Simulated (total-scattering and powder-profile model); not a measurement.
# Pair distribution function of Si₃N₄

Si₃N₄ in the cubic space group Fd3̄m, a = 7.676 Å. The reduced pair distribution function G(r) below was computed from this structure for X-rays, with data up to Q = 25 Å⁻¹.

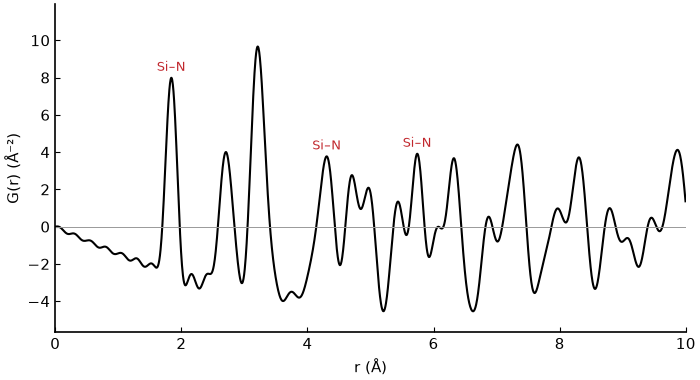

Si–N pairs make the first peak, at 1.84 Å. In the structure Si has on average 5.3 N neighbours at 1.76 to 1.86 Å. Next come N–N pairs at 2.55 Å. With X-rays a pair counts by the product of its electrons: Si–Si weighs 4.0 times as much as N–N. The crystal is a sphere 24 Å across. Pairs farther apart than that don't exist, so G(r) dies out towards it.
